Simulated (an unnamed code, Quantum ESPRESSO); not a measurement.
## CaF2 (Fluorite): third-order response

Which lines does CaF2 (Fluorite) show in Raman and infrared spectra?

Main program and level: Quantum ESPRESSO 8.0 development, patched; DFT LDA, scalar-relativistic, plane waves, PseudoDojo norm-conserving pseudopotentials.

The experiments to compare with:

For CaF2, fluorite (Bridgman-grown crystal machined into a cylinder, 81 K), “Microwave characterisation of CaF2 at cryogenic temperatures using a dielectric resonator technique” (2012, arxiv:1209.0110) gives, by TE011 dielectric resonator: static dielectric constant (real relative permittivity at 29.25 GHz, 81 K) 6.505 ± 0.026 [Microwave value at 29.25 GHz; uncertainty dominated by sample dimensions].

Report form: the programs' logs are mostly left out.

### 1. The starting structure

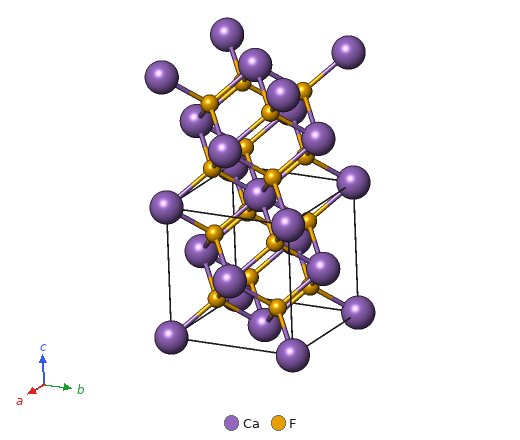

The starting structure, seen slightly off an axis (calcium purple, fluorine orange). 1×1×2 cells are drawn. This picture shows the conventional cell, with its axes. Some periodic images of atoms are drawn too.

### 2. A first look

Before anything dear is run, a loose run with smearing shows whether this is a metal and how far the cell is from rest.

probe.in

```
&CONTROL
  calculation = 'scf'
  prefix      = 'x'
  outdir      = './tmp'
  pseudo_dir  = './pseudo'
  tprnfor     = .true.
  tstress     = .true.
  verbosity   = 'high'
/
&SYSTEM
  ibrav       = 0
  nat         = 3
  ntyp        = 2
  ecutwfc     = 84.0
  occupations = 'smearing'
  smearing    = 'gaussian'
  degauss     = 0.01
/
&ELECTRONS
  conv_thr         = 1.0d-07
  mixing_beta      = 0.7
  electron_maxstep = 100
/
ATOMIC_SPECIES
 Ca     40.0780  Ca.upf
 F      18.9984  F.upf
CELL_PARAMETERS angstrom
    -2.731000000    0.000000000    2.731000000
     0.000000000    2.731000000    2.731000000
    -2.731000000    2.731000000    0.000000000
ATOMIC_POSITIONS crystal
 Ca     0.000000000   0.000000000   0.000000000
 F      0.750000000   0.750000000   0.750000000
 F      0.250000000   0.250000000   0.250000000
K_POINTS automatic
 6 6 6 0 0 0
```

Run with:

```sh
$ OMP_NUM_THREADS=1 mpirun -n 2 pw.x -nk 2 -in probe.in > probe.out
```

Read from the output:

```
volume per atom   : 13.58 Å³
pressure          : -6.745 GPa
gap on the k-mesh : 6.947 eV
```

A gap of 6.9 eV opens on this mesh, so the crystal is taken as an insulator; the start stands at -6.7 GPa.

### 3. Relaxing the cell and atoms

The relaxation runs at a cutoff a fifth above that of the response, since stress converges more slowly with the basis than frequencies do. Forces and stress are brought to rest with tight thresholds.

relax.in

```
&CONTROL
  calculation   = 'vc-relax'
  prefix        = 'x'
  outdir        = './tmp'
  pseudo_dir    = './pseudo'
  tprnfor       = .true.
  tstress       = .true.
  forc_conv_thr = 2.0d-05
  etot_conv_thr = 1.0d-07
  nstep         = 40
/
&SYSTEM
  ibrav       = 0
  nat         = 3
  ntyp        = 2
  ecutwfc     = 101
  occupations = 'fixed'
  nbnd        = 14
/
&ELECTRONS
  conv_thr         = 1.0d-11
  mixing_beta      = 0.7
  electron_maxstep = 100
/
&IONS
/
&CELL
  press_conv_thr = 0.2
/
ATOMIC_SPECIES
 Ca     40.0780  Ca.upf
 F      18.9984  F.upf
CELL_PARAMETERS angstrom
    -2.731000000    0.000000000    2.731000000
     0.000000000    2.731000000    2.731000000
    -2.731000000    2.731000000    0.000000000
ATOMIC_POSITIONS crystal
 Ca     0.000000000   0.000000000   0.000000000
 F      0.750000000   0.750000000   0.750000000
 F      0.250000000   0.250000000   0.250000000
K_POINTS automatic
 6 6 6 0 0 0
```

Run with:

```sh
$ OMP_NUM_THREADS=1 mpirun -n 2 pw.x -nk 2 -in relax.in > relax.out
```

Step by step:

| step | energy less that of the first step (eV) | largest force (eV/Å) | pressure (GPa) | volume (Å³) |
| --- | --- | --- | --- | --- |
| 1 | 0.0000 | 0.0000 | -6.71 | 40.74 |
| 2 | -0.0467 | 0.0000 | -4.09 | 39.36 |
| 3 | -0.0689 | 0.0000 | 0.72 | 37.39 |
| 4 | -0.0695 | 0.0000 | -0.06 | 37.67 |
| 5 | -0.0695 | 0.0000 | 0.00 | 37.65 |
| 6 | -0.0695 | 0.0000 | 0.00 | 37.65 |
| 7 | -0.0693 | 0.0000 | -0.01 | 37.65 |

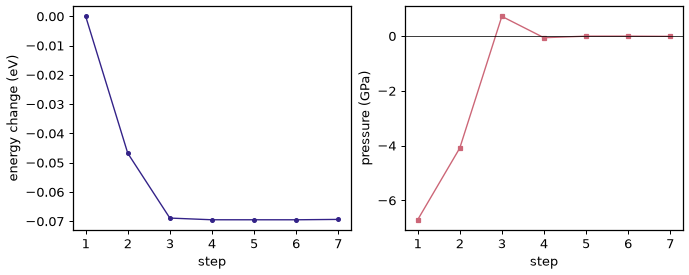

Energy and pressure along the relaxation.

```csv
"conventional cell, symmetrised",before,after,change
a (Å),5.462,5.320,-2.6 %
b (Å),5.462,5.320,-2.6 %
c (Å),5.462,5.320,-2.6 %
volume (Å³/atom),13.58,12.55,-7.6 %
```

Final coordinates:

```cif
data_structure
_symmetry_space_group_name_H-M 'P 1'
_symmetry_Int_Tables_number 1
_cell_length_a 3.7621
_cell_length_b 3.7621
_cell_length_c 3.7621
_cell_angle_alpha 60.000
_cell_angle_beta 60.000
_cell_angle_gamma 60.000
_cell_volume 37.65
loop_
_atom_site_label
_atom_site_type_symbol
_atom_site_fract_x
_atom_site_fract_y
_atom_site_fract_z
_atom_site_occupancy
Ca1 Ca 0.00000 0.00000 0.00000 1
F2 F 0.75000 0.75000 0.75000 1
F3 F 0.25000 0.25000 0.25000 1
```

The last row of the table of steps is pw.x's closing run on a basis chosen anew for the final cell, so its energy can jump.

This step gave:

```yaml
volume_per_atom: 12.55 Å³
pressure: -0.008 GPa
gap_on_the_k_mesh: 7.427 eV
```

The volume changes by -7.6 % from the cell with which this run began.

### 4. Self-consistent run for the response

Perturbation theory inherits every error of the wavefunctions, so the threshold is set near the limit of the arithmetic. With a gap, occupations are fixed, which also allows the response to an electric field.

scf.in

```
&CONTROL
  calculation = 'scf'
  prefix      = 'x'
  outdir      = './tmp'
  pseudo_dir  = './pseudo'
  tprnfor     = .true.
  tstress     = .true.
/
&SYSTEM
  ibrav       = 0
  nat         = 3
  ntyp        = 2
  ecutwfc     = 84.0
  occupations = 'fixed'
  nbnd        = 14
/
&ELECTRONS
  conv_thr         = 1.0d-12
  mixing_beta      = 0.7
  electron_maxstep = 100
/
ATOMIC_SPECIES
 Ca     40.0780  Ca.upf
 F      18.9984  F.upf
CELL_PARAMETERS angstrom
    -2.660210979    0.000000000    2.660210979
     0.000000000    2.660210979    2.660210979
    -2.660210979    2.660210979    0.000000000
ATOMIC_POSITIONS crystal
 Ca     0.000000000   0.000000000   0.000000000
 F      0.750000000   0.750000000   0.750000000
 F      0.250000000   0.250000000   0.250000000
K_POINTS automatic
 8 8 8 0 0 0
```

Run with:

```sh
$ OMP_NUM_THREADS=1 mpirun -n 2 pw.x -nk 2 -in scf.in > scf.out
```

Numbers from this step:

```yaml
pressure: -0.01100 GPa
```

The cell stands at -0.011 GPa, close enough for phonons.

### 5. Zone-centre response

At q = 0 one unit cell holds all displacements; symmetry groups them into irreducible representations that are solved one by one. The response to a field gives ε∞ and the Born charges, which polar modes need. Third-order response adds the Raman tensors.

ph.in

```
phonons
&INPUTPH
  prefix = 'x'
  outdir = './tmp'
  fildyn = 'g.dyn'
  tr2_ph = 1.0d-18
  epsil  = .true.
  lraman = .true.
  elop   = .true.
/
0.000000000000 0.000000000000 0.000000000000
```

Run with:

```sh
$ OMP_NUM_THREADS=1 mpirun -n 2 ph.x -nk 2 -in ph.in > ph.out
```

This step gave:

| Quantity | Value |
| --- | --- |
| miss of the charge sum rule | 1.30e-4 e |
| largest acoustic frequency at the zone centre before the sum rule | -1.72 cm⁻¹ |
| highest optical zone-centre mode (no LO-TO term) | 339.6 cm⁻¹ |
| lowest optical zone-centre mode | 278.8 cm⁻¹ |
| mean high-frequency dielectric constant | 2.365 |
| largest Born charge in size (third of the trace) | 2.382 e |

Born charge (rows field, columns displacement), before the sum rule (e), principal values of the symmetric part by kind of site:

```csv
atom,atoms with these values,low,middle,high,mean
Ca1,1,2.38,2.38,2.38,2.38
F2,2,-1.19,-1.19,-1.19,-1.19
```

In full for Ca1:

```
2.38 0.00 0.00
0.00 2.38 0.00
0.00 0.00 2.38
```

High-frequency dielectric tensor:

```
2.36 0.00 0.00
0.00 2.36 0.00
0.00 0.00 2.36
```

The acoustic modes at Γ come out as far as 1.7 cm⁻¹ from zero, where they should vanish, a small numerical error; the Born charges miss their sum rule by 1.3e-4 e, which is good.

### 6. Zone-centre analysis

A rigid shift of the crystal must cost nothing, but grids and finite bases break this; the acoustic sum rule is imposed before the matrix is diagonalised again. With Born charges the intensities follow, and the static dielectric tensor.

dynmat.in

```
&INPUT
  fildyn = 'g.dyn'
  asr    = 'simple'
  fileig = 'dynmat.eig'
  lperm  = .true.
/
```

Run with:

```sh
$ dynmat.x -in dynmat.in > dynmat.out
```

Read from the output:

- mean static dielectric constant: 7.255

Unit eigenvectors of the mass-weighted matrix after the sum rule; no LO-TO term. The modes at Γ (shares of kinetic energy by element, %):

```csv
mode,frequency (cm⁻¹),symmetry,Ca %,F %
1,0.0,acoustic,51,49
2,0.0,acoustic,51,49
3,0.0,acoustic,51,49
4,278.8,T1u,49,51
5,278.8,T1u,49,51
6,278.8,T1u,49,51
7,339.6,T2g,0,100
8,339.6,T2g,0,100
9,339.6,T2g,0,100
```

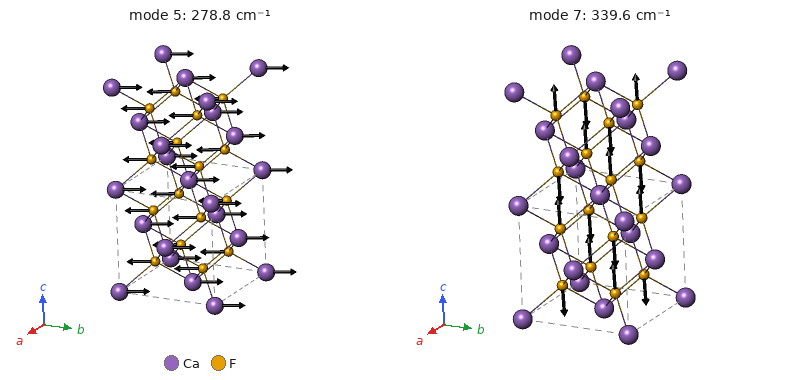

Displacement patterns of modes 5 and 7 at Γ; arrows are exaggerated. 1×1×2 conventional cells are drawn. Some periodic images of atoms are drawn too.

Degenerate modes summed, no LO-TO term. Infrared lines, with heights relative to the strongest:

```
position (cm⁻¹)  lines merged  label  IR intensity, relative
            279             3    T1u                     100
            340             3    T2g                     0.0
```

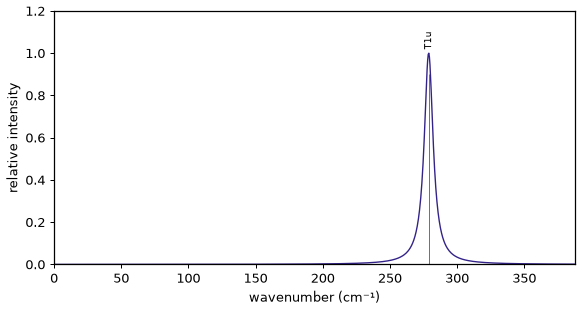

The infrared spectrum, broadened with Lorentzians of width 8 cm⁻¹; bars mark the lines.

Degenerate modes summed. Raman lines, with heights relative to the strongest:

| position (cm⁻¹) | lines merged | label | Raman activity, relative |
| --- | --- | --- | --- |
| 279 | 3 | T1u | 0.0 |
| 340 | 3 | T2g | 100 |

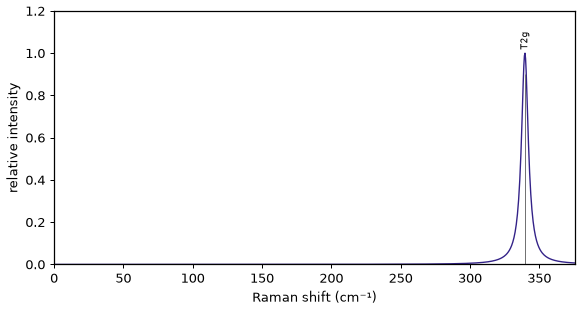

The Raman spectrum, broadened with Lorentzians of width 6 cm⁻¹; bars mark the lines.

Static dielectric tensor (ions relaxed, fixed cell):

```
7.26 0.00 0.00
0.00 7.26 0.00
0.00 0.00 7.26
```

The rule moves no optical mode by more than 0.1 cm⁻¹.

### 7. Sum rules set otherwise: a sum rule for molecules or wires on a crystal

This rule also removes rotations, which suits wires and not a crystal; it is tried to see the harm.

dynmat.in

```
&INPUT
  fildyn = 'g.dyn'
  asr    = 'one-dim'
  fileig = 'dynmat.eig'
  lperm  = .true.
/
```

Run with:

```sh
$ dynmat.x -in dynmat.in > dynmat.out
```

The program raised no error, yet the settings are not those of a careful run.

The fault: a sum rule for molecules or wires on a crystal; 1 optical mode is projected out to zero frequency, as if it were a rotation.

For a crystal the rule has to be 'simple' or 'crystal'.

Zone-centre frequencies as printed; negative means imaginary. Modes:

| mode | frequency (cm⁻¹) |
| --- | --- |
| 1 | 0 |
| 2 | 0 |
| 3 | 0 |
| 4 | 0 |
| 5 | 278.8 |
| 6 | 278.8 |
| 7 | 278.8 |
| 8 | 339.6 |
| 9 | 339.6 |

### 8. Sum rules set otherwise (asr crystal)

The rule can be imposed in more than one way; the choices should agree where the raw error is small.

dynmat.in

```
&INPUT
  fildyn = 'g.dyn'
  asr    = 'crystal'
  fileig = 'dynmat.eig'
  lperm  = .true.
/
```

Run with:

```sh
$ dynmat.x -in dynmat.in > dynmat.out
```

Zone-centre frequencies as printed; negative means imaginary. Modes:

```csv
mode,frequency (cm⁻¹)
1,0
2,0
3,0
4,278.8
5,278.8
6,278.8
7,339.6
8,339.6
9,339.6
```

Against the first rule no mode moves by more than 0.1 cm⁻¹.

### 9. The LO-TO splitting (1 0 0)

A longitudinal polar mode sets up a macroscopic field that stiffens it; the term hangs on the direction from which q goes to zero.

dynmat.in

```
&INPUT
  fildyn = 'g.dyn'
  asr    = 'simple'
  fileig = 'dynmat.eig'
  q(1)   = 1.0
  q(2)   = 0.0
  q(3)   = 0.0
/
```

Run with:

```sh
$ dynmat.x -in dynmat.in > dynmat.out
```

This step gave:

| Quantity | Value |
| --- | --- |
| highest mode moved by the LO-TO term | 488.4 cm⁻¹ |

Zone-centre frequencies as printed; negative means imaginary. Modes:

| mode | frequency (cm⁻¹) |
| --- | --- |
| 1 | 0 |
| 2 | 0 |
| 3 | 0 |
| 4 | 278.8 |
| 5 | 278.8 |
| 6 | 339.6 |
| 7 | 339.6 |
| 8 | 339.6 |
| 9 | 488.4 |

The field moves one mode, from 279 to 488 cm⁻¹; the others stay.

### 10. A second program

A second program on the same cell, potentials, cutoff and meshes tests the implementation of the phonon response, not its convergence. Its field response is summed in its own way. Its k mesh is centred on Γ.

This step: DFT LDA, scalar-relativistic, plane waves, PseudoDojo norm-conserving pseudopotentials (unnamed code).

input.yaml

```yaml
crystal:
  lattice:
    - [-2.660210979, 0.0, 2.660210979]
    - [0.0, 2.660210979, 2.660210979]
    - [-2.660210979, 2.660210979, 0.0]
  atoms:
    - { symbol: Ca, position: [0.0, 0.0, 0.0] }
    - { symbol: F, position: [0.75, 0.75, 0.75] }
    - { symbol: F, position: [0.25, 0.25, 0.25] }
kpoints:
  mp_grid: { grid: [8, 8, 8] }
hamiltonian:
  xc: lda
  pseudopotentials: { kind: nc, accuracy: standard }
scf:
  occupations: { method: fixed }
output:
  eigenvalues: true
basis:
  ecutwfc: 1142.878
phonons:
  method: dfpt
  dielectric: true
  rigid_motions: translations
  raman: true
```

Run with:

```sh
$ dft run input.yaml --threads 2 --pin off --max-ram 4096MiB --backend cpu --events-out ev --progress --plain --runs-dir out
```

Wall time 2.6 min (2 threads); peak memory 1.1 GiB; 5.2 min of CPU time.

Numbers from this step:

| Item | Value |
| --- | --- |
| sum-rule residual before enforcement | 5.92e-5 eV/Å² |
| miss of the charge sum rule | 1.12e-5 e |
| mean static dielectric constant | 7.256 |

Transverse modes. Infrared lines, with heights relative to the strongest:

```
position (cm⁻¹)  label  IR intensity ((D/Å)²/amu), degenerate modes summed, relative
            279    T1u                                                           100
            340    T2g                                                           0.0
```

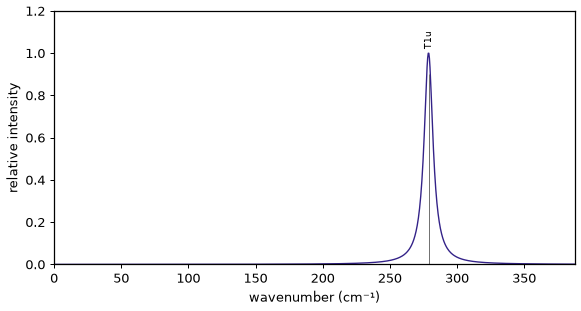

The infrared spectrum, broadened with Lorentzians of width 8 cm⁻¹; bars mark the lines.

Activity x (w_L - w)^4 (n + 1)/w, 532 nm, 300 K. Lines of the Raman spectrum (strongest = 100):

```csv
position (cm⁻¹),label,"Stokes intensity, strongest 100"
279,T1u,0.0
340,T2g,100
```

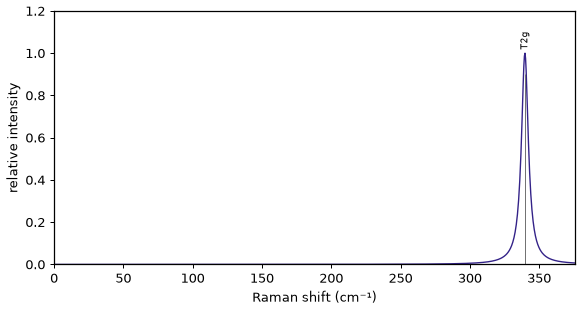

The Raman spectrum, broadened with Lorentzians of width 6 cm⁻¹; bars mark the lines.

### 11. Side by side: QE PseudoDojo and the unnamed code, PseudoDojo

Worked out from the results:

```yaml
root_mean_square_difference: 0.05 cm⁻¹
largest_difference: 0.07 cm⁻¹
```

Frequencies side by side, by row:

```csv
q (reciprocal lattice),mode,QE PseudoDojo (cm⁻¹),"unnamed code, PseudoDojo (cm⁻¹)"
0 0 0,1,0,0
0 0 0,2,0,0
0 0 0,3,0,0
0 0 0,4,278.8,278.8
0 0 0,5,278.8,278.8
0 0 0,6,278.8,278.8
0 0 0,7,339.6,339.6
0 0 0,8,339.6,339.6
0 0 0,9,339.6,339.6
```

The two runs side by side. Further quantities:

```csv
quantity,QE PseudoDojo,"unnamed code, PseudoDojo"
mean ε∞,2.365,2.365
"largest Born charge in size (e; the first before, the second after the charge sum rule)",2.382,2.382
summed IR intensity ((D/Å)²/amu),20.14,20.14
summed Raman activity (Å⁴/amu),2.85,2.85
```

At the zone centre the largest difference (acoustic modes at Γ apart) is 0.02 % of the highest mode.

### 12. Results

| Quantity | Value |
| --- | --- |
| space group after relaxation | Fm-3m |
| volume per atom | 12.6 Å³ |
| gap on the k-mesh | 7.43 eV |
| highest optical zone-centre mode (no LO-TO term) | 339.6 cm⁻¹ |
| lowest optical zone-centre mode | 278.8 cm⁻¹ |
| highest mode moved by the LO-TO term | 488.4 cm⁻¹ |
| mean high-frequency dielectric constant | 2.36 |
| largest Born charge in size (third of the trace) | 2.38 e |
| mean static dielectric constant | 7.26 |
| imaginary optical modes at the zone centre (no q mesh in this session) | none |
| largest difference from the unnamed code, PseudoDojo | 0.07 cm⁻¹ |

The largest Raman activity of CaF2 (Fluorite) lies at 340 cm⁻¹ and the strongest infrared line at 279 cm⁻¹ (transverse modes). At the LDA level the optical modes of CaF2 (Fluorite) at the zone centre (no LO-TO term) run from 279 to 340 cm⁻¹. Along the directions run, the highest mode that the macroscopic field moves lies at 488 cm⁻¹. Lattice motion raises the mean dielectric constant from 2.365 to 7.255. The Born charge of Ca is 2.382 e against a formal charge of +2, somewhat above it. Of the 6 optical modes, 3 are infrared active alone and 3 are Raman active alone; inversion symmetry keeps the two sets apart. QE PseudoDojo and the unnamed code, PseudoDojo agree to 0.07 cm⁻¹ (0.02 % of the highest mode compared) on all solved modes but the acoustic ones at Γ, without the LO-TO term. These are harmonic frequencies at zero temperature: anharmonic shifts and linewidths and thermal expansion are left out. The build is a development version in which the Raman tensors of release 7.5 are mended; dynmat.x leaves out the electro-optic term of LO lines.

Computed beside measured:

| quantity | measured | LDA PseudoDojo norm-conserving, Quantum ESPRESSO | LDA PseudoDojo norm-conserving |
| --- | --- | --- | --- |
| static dielectric constant (mean of the tensor) | 6.505 | 7.26 (+11.5 %) | 7.26 (+11.5 %) |

Measured values from arxiv:1209.0110 (2012).

**Verdict.** The static dielectric constant is off by +11.5 % at LDA PseudoDojo norm-conserving, Quantum ESPRESSO: fair agreement. The grades are ours: good and fair within 10 and 25 % for the static dielectric constant. For static dielectric constant the calculation has a static lattice, without zero-point motion or thermal expansion (measured at up to 81 K).

[Host names and launcher messages were left out of these logs when they were recorded.]

[Logs are printed without paths, hosts, clocks, repeated set-up lines and the standing remarks that a program may print on its own settings, such as how far it seeks lower states.]

[Hosts, paths, dates, database ids (printed as entryN), source tags and the programs' standing remarks are cut or masked in the printed files.]
